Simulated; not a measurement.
# GeH$_{3}$O$_{3}$F: molecular dynamics (part 1 of 2)

System: GeH$_{3}$O$_{3}$F.
Method: UKS revPBE-d4/6-31G*.

The geometry comes from this level: PBE0-D4/def2-TZVP.

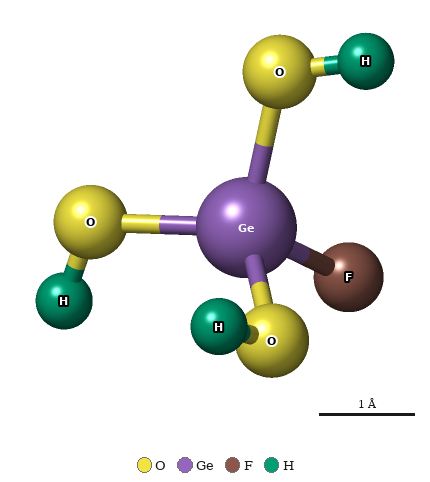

The input geometry (ball-and-stick view, seen at a tilt). Sticks mark near contacts. Bond lengths as drawn: F–Ge 1.72 Å, Ge–O 1.74 to 1.75 Å and H–O 0.96 Å.

Input
```yaml
crystal:
  periodic: [false, false, false]
  atoms:
    - {symbol: O, position_ang: [-0.947433, 1.202146, 0.774527]}
    - {symbol: Ge, position_ang: [0.092398, 0.161792, -0.161173]}
    - {symbol: O, position_ang: [1.552495, 0.036674, 0.782915]}
    - {symbol: O, position_ang: [-0.622628, -1.381224, -0.586520]}
    - {symbol: F, position_ang: [0.417410, 0.853523, -1.700843]}
    - {symbol: H, position_ang: [-1.753280, 1.437762, 0.307566]}
    - {symbol: H, position_ang: [2.235385, -0.476078, 0.342789]}
    - {symbol: H, position_ang: [-0.882245, -1.891796, 0.185038]}
basis:
  gaussian: {orbitals: "6-31G*"}
magnetization: {spin_polarized: true, initial_magnetization: 0}
hamiltonian: {xc: {name: revPBE}, dispersion: d4}
md: {timestep: 1 fs, n_steps: 30, ensemble: nvt_nose_hoover, temperature: 1500, initial_velocities: maxwell_boltzmann, seed: 15}
```

Machine: 4 threads of AMD EPYC, 63 GiB of memory available, shared host.

Launch command:
```bash
dft run in.yaml --threads 4 --pin off --events-out ev --progress --plain --max-ram 10444MiB
```

Log
```
Functional definition: revPBE
  name "revPBE"
  cite "Zhang & Yang, Phys. Rev. Lett. 80, 890 (1998) doi:10.1103/PhysRevLett.80.890"
  cite "Perdew, Burke & Ernzerhof, Phys. Rev. Lett. 77, 3865 (1996) doi:10.1103/PhysRevLett.77.3865"
  parameter kappa = 1.245
  parameter beta = 0.06672455060314922
  exchange = pbe_x(kappa = kappa, mu = beta*pi^2/3)
  correlation = pbe_c(beta = beta)
1032 factors; their error is unknown
mean field evaluation 1: about -65397.8921 eV, gradient 6.7e1 eV
mean field evaluation 2: about -65354.8013 eV, gradient 1.3e2 eV
mean field evaluation 4: about -65412.0516 eV, gradient 9.3e0 eV
mean field evaluation 8: about -65412.3200 eV, gradient 6.4e-2 eV
mean field evaluation 16: about -65412.2831 eV, gradient 7.0e-5 eV
mean field -65412.28312848 eV, -2403.8570669337 hartree, gradient 7.0e-5 eV, S^2 0.000000; 0 other end points of the search recorded, 0 dependent functions left out
the calculation of the forces begins
reference -65412.28318036 eV, -2403.8570688403 hartree; 34, 34 occupied and 67, 67 virtual orbitals, 1032 factors
md step     0: t =     0.00 fs  T =  1500.0 K  F+E_penalty+E_count = -65412.73127222 eV  E_kin = 1.163340 eV  conserved = -65411.56793222 eV  (28 SCF iters)
these checks for a lower state are left out or cut short: starts, cluster_reference, orbital_swaps, neighbouring_geometries, increment
1032 factors; their error is unknown
mean field -65412.13493723 eV, -2403.8516210058 hartree, gradient 6.3e-5 eV, S^2 0.000000; 0 other end points of the search recorded, 0 dependent functions left out
the calculation of the forces begins
reference -65412.13498923 eV, -2403.8516229168 hartree; 34, 34 occupied and 67, 67 virtual orbitals, 1032 factors
md step     1: t =     1.00 fs  T =  1334.9 K  F+E_penalty+E_count = -65412.58161153 eV  E_kin = 1.035259 eV  conserved = -65411.54635571 eV  (27 SCF iters, 5 dispersion substeps)
[... from here on the SCF iterations and repeated set-up lines of each step are left out, up to the last step ...]
md step     2: t =     2.00 fs  T =  1295.0 K  F+E_penalty+E_count = -65412.54146832 eV  E_kin = 1.004326 eV  conserved = -65411.53716820 eV  (27 SCF iters, 5 dispersion substeps)
md step     3: t =     3.00 fs  T =  1483.7 K  F+E_penalty+E_count = -65412.71704218 eV  E_kin = 1.150695 eV  conserved = -65411.56642283 eV  (28 SCF iters, 5 dispersion substeps)
md step     4: t =     4.00 fs  T =  1503.2 K  F+E_penalty+E_count = -65412.72824857 eV  E_kin = 1.165836 eV  conserved = -65411.56254760 eV  (28 SCF iters, 5 dispersion substeps)
md step     5: t =     5.00 fs  T =  1323.0 K  F+E_penalty+E_count = -65412.57343515 eV  E_kin = 1.026073 eV  conserved = -65411.54755686 eV  (28 SCF iters, 5 dispersion substeps)
md step     6: t =     6.00 fs  T =  1187.5 K  F+E_penalty+E_count = -65412.46233327 eV  E_kin = 0.920969 eV  conserved = -65411.54163373 eV  (28 SCF iters, 5 dispersion substeps)
md step     7: t =     7.00 fs  T =  1217.5 K  F+E_penalty+E_count = -65412.48965149 eV  E_kin = 0.944278 eV  conserved = -65411.54575041 eV  (29 SCF iters, 5 dispersion substeps)
md step     8: t =     8.00 fs  T =  1331.1 K  F+E_penalty+E_count = -65412.58955338 eV  E_kin = 1.032356 eV  conserved = -65411.55772536 eV  (29 SCF iters, 5 dispersion substeps)
md step     9: t =     9.00 fs  T =  1311.0 K  F+E_penalty+E_count = -65412.58280407 eV  E_kin = 1.016787 eV  conserved = -65411.56672656 eV  (30 SCF iters, 5 dispersion substeps)
md step    10: t =    10.00 fs  T =  1073.8 K  F+E_penalty+E_count = -65412.37888159 eV  E_kin = 0.832799 eV  conserved = -65411.54698196 eV  (29 SCF iters, 5 dispersion substeps)
md step    11: t =    11.00 fs  T =   951.3 K  F+E_penalty+E_count = -65412.27267533 eV  E_kin = 0.737784 eV  conserved = -65411.53599499 eV  (29 SCF iters, 5 dispersion substeps)
md step    12: t =    12.00 fs  T =  1072.0 K  F+E_penalty+E_count = -65412.39363468 eV  E_kin = 0.831377 eV  conserved = -65411.56362219 eV  (29 SCF iters, 5 dispersion substeps)
md step    13: t =    13.00 fs  T =  1063.8 K  F+E_penalty+E_count = -65412.38553925 eV  E_kin = 0.825049 eV  conserved = -65411.56217777 eV  (29 SCF iters, 5 dispersion substeps)
md step    14: t =    14.00 fs  T =   863.9 K  F+E_penalty+E_count = -65412.21589366 eV  E_kin = 0.669969 eV  conserved = -65411.54794943 eV  (29 SCF iters, 5 dispersion substeps)
md step    15: t =    15.00 fs  T =   698.0 K  F+E_penalty+E_count = -65412.08027663 eV  E_kin = 0.541320 eV  conserved = -65411.54130546 eV  (29 SCF iters, 5 dispersion substeps)
md step    16: t =    16.00 fs  T =   700.1 K  F+E_penalty+E_count = -65412.08422168 eV  E_kin = 0.542980 eV  conserved = -65411.54393834 eV  (29 SCF iters, 5 dispersion substeps)
md step    17: t =    17.00 fs  T =   819.2 K  F+E_penalty+E_count = -65412.18634372 eV  E_kin = 0.635314 eV  conserved = -65411.55416804 eV  (29 SCF iters, 5 dispersion substeps)
md step    18: t =    18.00 fs  T =   863.3 K  F+E_penalty+E_count = -65412.23070371 eV  E_kin = 0.669532 eV  conserved = -65411.56485948 eV  (30 SCF iters, 5 dispersion substeps)
md step    19: t =    19.00 fs  T =   698.0 K  F+E_penalty+E_count = -65412.09004005 eV  E_kin = 0.541321 eV  conserved = -65411.55296917 eV  (31 SCF iters, 5 dispersion substeps)
md step    20: t =    20.00 fs  T =   567.3 K  F+E_penalty+E_count = -65411.96859205 eV  E_kin = 0.439986 eV  conserved = -65411.53336494 eV  (29 SCF iters, 5 dispersion substeps)
md step    21: t =    21.00 fs  T =   709.8 K  F+E_penalty+E_count = -65412.10344019 eV  E_kin = 0.550514 eV  conserved = -65411.55826178 eV  (29 SCF iters, 5 dispersion substeps)
md step    22: t =    22.00 fs  T =   808.5 K  F+E_penalty+E_count = -65412.18583684 eV  E_kin = 0.627016 eV  conserved = -65411.56490595 eV  (29 SCF iters, 5 dispersion substeps)
md step    23: t =    23.00 fs  T =   687.7 K  F+E_penalty+E_count = -65412.07754995 eV  E_kin = 0.533344 eV  conserved = -65411.55108386 eV  (29 SCF iters, 5 dispersion substeps)
md step    24: t =    24.00 fs  T =   543.2 K  F+E_penalty+E_count = -65411.95594786 eV  E_kin = 0.421273 eV  conserved = -65411.54225879 eV  (29 SCF iters, 5 dispersion substeps)
md step    25: t =    25.00 fs  T =   545.5 K  F+E_penalty+E_count = -65411.95770141 eV  E_kin = 0.423068 eV  conserved = -65411.54289648 eV  (29 SCF iters, 5 dispersion substeps)
md step    26: t =    26.00 fs  T =   685.5 K  F+E_penalty+E_count = -65412.07400657 eV  E_kin = 0.531683 eV  conserved = -65411.55141872 eV  (29 SCF iters, 5 dispersion substeps)
md step    27: t =    27.00 fs  T =   798.8 K  F+E_penalty+E_count = -65412.17241306 eV  E_kin = 0.619479 eV  conserved = -65411.56309691 eV  (30 SCF iters, 5 dispersion substeps)
md step    28: t =    28.00 fs  T =   709.7 K  F+E_penalty+E_count = -65412.09817597 eV  E_kin = 0.550423 eV  conserved = -65411.55905867 eV  (31 SCF iters, 5 dispersion substeps)
md step    29: t =    29.00 fs  T =   555.9 K  F+E_penalty+E_count = -65411.95355788 eV  E_kin = 0.431106 eV  conserved = -65411.53476950 eV  (29 SCF iters, 5 dispersion substeps)
these checks for a lower state are left out or cut short: starts, cluster_reference, orbital_swaps, neighbouring_geometries, increment
1032 factors; their error is unknown
mean field -65411.62406688 eV, -2403.8328468666 hartree, gradient 3.8e-5 eV, S^2 0.000000; 0 other end points of the search recorded, 0 dependent functions left out
the calculation of the forces begins
reference -65411.62411768 eV, -2403.8328487336 hartree; 34, 34 occupied and 67, 67 virtual orbitals, 1032 factors
1032 factors; their error is unknown
mean field evaluation 192: about -65411.6176 eV, gradient 3.4e0 eV
mean field -65411.62406688 eV, -2403.8328468666 hartree, gradient 3.8e-5 eV, S^2 0.000000; 1 other end points of the search recorded, 0 dependent functions left out
the calculation of the forces begins
reference -65411.62411768 eV, -2403.8328487336 hartree; 34, 34 occupied and 67, 67 virtual orbitals, 1032 factors
md step    30: t =    30.00 fs  T =   655.3 K  F+E_penalty+E_count = -65412.04619439 eV  E_kin = 0.508224 eV  conserved = -65411.55132039 eV  (31 SCF iters, 5 dispersion substeps)
```

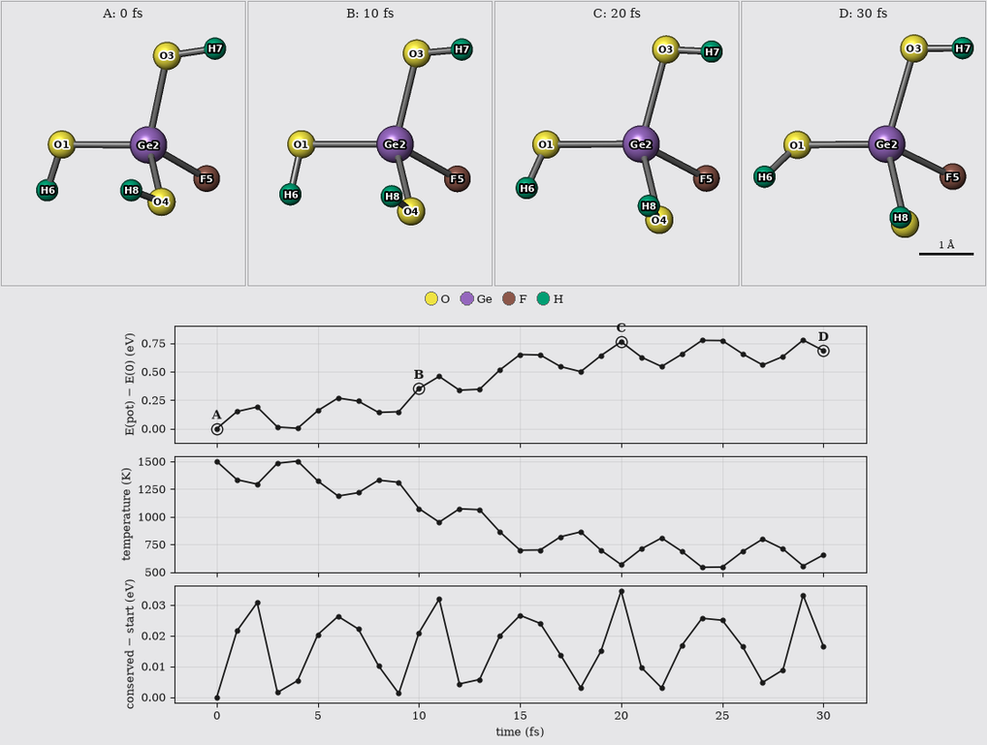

Frames of the molecular dynamics (ball-and-stick, seen at an oblique angle) above the curves, on which the letters mark them. The trajectory kept here has 31 frames over 30 fs. The temperature starts at 1500 K, ranges from 543 to 1503 K and averages 690 K over the second half. The potential energy ends 0.685 eV above its first value. The conserved quantity stays within 0.035 eV. After an unweighted best fit of the last frame on the first, the root-mean-square displacement is 0.38 Å.

```
Total energy: -65412.04624519 eV, -2403.8483616335 hartree
Atom 0 at    -1.015610     1.244322     0.808298 Å, force     0.333336    -0.168221     0.052309 eV/Å
Atom 1 at     0.084630     0.136614    -0.087995 Å, force     0.252914    -0.491108    -1.018940 eV/Å
Atom 2 at     1.759691     0.292643     0.735407 Å, force    -4.114746     0.928796     2.194984 eV/Å
Atom 3 at    -0.852772    -1.299649    -0.887796 Å, force     0.704540     2.045099     0.337088 eV/Å
Atom 4 at     0.523693     0.651494    -1.711081 Å, force    -0.013751     0.572407     0.221290 eV/Å
Atom 5 at    -1.899637     0.863763     1.015999 Å, force     0.336415    -0.185961    -0.341876 eV/Å
Atom 6 at     2.370192    -0.073971     0.157860 Å, force     2.443884    -1.454077    -2.511446 eV/Å
Atom 7 at    -0.867830    -2.124904    -0.418330 Å, force     0.057409    -1.246935     1.066590 eV/Å
Dipole moment:    -0.171922    -0.601546     0.369059 e Å
```

Trajectory as extended XYZ (Å, eV, eV/Å), 25 of the 31 frames kept, from step=0 to step=30
```
8
Properties=species:S:1:pos:R:3:forces:R:3 step=0 time_fs=0.0 energy=-65412.73127 temperature=1500.0
O    -0.9474    1.2021    0.7745    0.1521   0.4712   1.1738
Ge    0.0924    0.1618   -0.1612   -0.0328  -0.0664  -0.1435
O     1.5525    0.0367    0.7829    0.2772   0.4735   1.1510
O    -0.6226   -1.3812   -0.5865   -0.2314  -0.5536  -1.0991
F     0.4174    0.8535   -1.7008    0.1688   0.3610  -0.8354
H    -1.7533    1.4378    0.3076   -0.6493   0.1243  -0.5196
H     2.2354   -0.4761    0.3428    0.4979  -0.4645  -0.4945
H    -0.8822   -1.8918    0.1850   -0.1828  -0.3455   0.7672
8
Properties=species:S:1:pos:R:3:forces:R:3 step=1 time_fs=1.0 energy=-65412.58161 temperature=1334.9
O    -0.9553    1.2134    0.7826    0.2160   0.2684   0.7769
Ge    0.0936    0.1577   -0.1573   -0.2571   0.3597  -0.1706
O     1.5604    0.0466    0.7760   -2.1834   2.2468   2.6116
O    -0.6310   -1.3758   -0.5991    0.1767   0.3503  -2.2406
F     0.4220    0.8469   -1.7056    0.1239   0.2840  -0.6146
H    -1.7795    1.4032    0.3147   -0.4301   0.0320  -0.3760
H     2.2063   -0.4443    0.3682    2.9340  -2.2854  -1.9752
H    -0.8666   -1.8904    0.1440   -0.5800  -1.2559   1.9884
8
Properties=species:S:1:pos:R:3:forces:R:3 step=2 time_fs=2.0 energy=-65412.54147 temperature=1295.0
O    -0.9629    1.2247    0.7911   -0.0841   0.1224   0.2298
Ge    0.0947    0.1536   -0.1534   -0.4581   0.7375  -0.2299
O     1.5670    0.0579    0.7707   -2.7466   2.6722   2.9481
O    -0.6392   -1.3702   -0.6131    0.1716   0.4605  -2.2535
F     0.4267    0.8404   -1.7107    0.0768   0.2138  -0.4058
H    -1.8098    1.3690    0.3182    0.1182  -0.0863  -0.0548
H     2.2052   -0.4344    0.3747    3.4934  -2.7416  -2.2915
H    -0.8565   -1.9011    0.1220   -0.5712  -1.3785   2.0576
8
Properties=species:S:1:pos:R:3:forces:R:3 step=4 time_fs=4.0 energy=-65412.72825 temperature=1503.2
O    -0.9787    1.2476    0.8083   -0.5930  -0.3068  -0.6874
Ge    0.0967    0.1459   -0.1458   -0.7846   1.3278  -0.4157
O     1.5764    0.0843    0.7646    1.6391  -0.6341   0.5437
O    -0.6556   -1.3585   -0.6445   -0.5507  -1.3978   0.2689
F     0.4362    0.8277   -1.7214   -0.0218   0.0972  -0.0358
H    -1.8616    1.2976    0.3268    1.0144  -0.1030   0.4742
H     2.2833   -0.4783    0.3339   -0.8457   0.5557   0.2577
H    -0.8493   -1.9541    0.1262    0.1422   0.4611  -0.4056
8
Properties=species:S:1:pos:R:3:forces:R:3 step=5 time_fs=5.0 energy=-65412.57343 temperature=1323.0
O    -0.9871    1.2589    0.8164   -0.4593  -0.5885  -0.9044
Ge    0.0976    0.1422   -0.1420   -0.8916   1.5577  -0.5064
O     1.5819    0.0974    0.7625    2.8461  -1.6054  -0.1121
O    -0.6641   -1.3537   -0.6603   -0.7221  -2.0624   1.1676
F     0.4410    0.8215   -1.7268   -0.0687   0.0448   0.1395
H    -1.8746    1.2602    0.3369    1.0296  -0.0200   0.5168
H     2.3209   -0.5004    0.3110   -2.0592   1.5215   0.9563
H    -0.8454   -1.9790    0.1288    0.3253   1.1522  -1.2573
8
Properties=species:S:1:pos:R:3:forces:R:3 step=6 time_fs=6.0 energy=-65412.46233 temperature=1187.5
O    -0.9957    1.2697    0.8239   -0.0288  -0.8597  -0.9513
Ge    0.0984    0.1388   -0.1384   -0.9535   1.7583  -0.5845
O     1.5892    0.1096    0.7602    3.1837  -1.9725  -0.3681
O    -0.6731   -1.3501   -0.6754   -0.7073  -2.2432   1.5394
F     0.4457    0.8153   -1.7321   -0.1114  -0.0047   0.3129
H    -1.8777    1.2227    0.3520    0.7211   0.0627   0.4002
H     2.3388   -0.5081    0.2973   -2.4469   1.8675   1.2016
H    -0.8384   -1.9928    0.1194    0.3431   1.3917  -1.5502
```
